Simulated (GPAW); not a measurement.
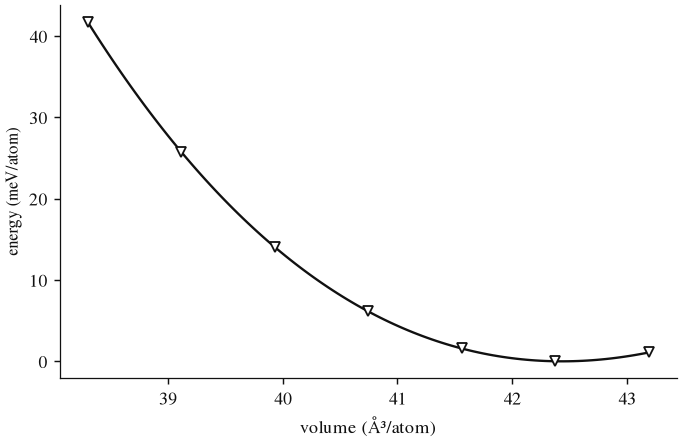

Plotted: energy against volume for HgI₂, space group Cmc2_1 (No. 36).

The given structure:
```yaml
crystal:
  lattice:
    - [2.36680, -3.70415, 0.00000]
    - [2.36680, 3.70415, 0.00000]
    - [0.00000, 0.00000, 13.94300]
  atoms:
    - { symbol: Hg, position: [0.34140, 0.65860, 0.50390] }
    - { symbol: Hg, position: [0.65860, 0.34140, 0.00390] }
    - { symbol: I, position: [0.59310, 0.40690, 0.37110] }
    - { symbol: I, position: [0.40690, 0.59310, 0.87110] }
    - { symbol: I, position: [0.08940, 0.91060, 0.63680] }
    - { symbol: I, position: [0.91060, 0.08940, 0.13680] }
```

Computed with GPAW 26.7.0: PAW DFT in plane waves, on a grid or in atomic orbitals, no spin polarisation; energies at scaled volumes of the given cell, shape and fractions fixed, counted from the fit's minimum, third-order Birch-Murnaghan fit. Level: r2SCAN.

- k mesh: 5×5×2
- occupations: Fermi–Dirac
- smearing width: 0.05 eV
- potentials: GPAW PAW data sets (gpaw data 1.2.1)
- wave cutoff: 600 eV
- program settings: basis pw

> How stiff is the solid, and where is its volume at rest?

A third-order Birch–Murnaghan fit gives V0 = 42.44 Å³/atom, B0 = 26.9 GPa and B′ = 5.2.

Note: the fit and the printed pressures don't fully agree, or the minimum lies near the end of the range; spin-orbit coupling left out, heavy elements; shape and atomic fractions are frozen while scaling, which makes layered, chain and framework solids too stiff.

Time and hardware: the r2SCAN equation of state behind this (6 atoms in its input) took 4.4 min (wall time) on 4 MPI ranks of AMD EPYC 9R45 (Zen 5). The host was shared with other jobs, which can slow a run.
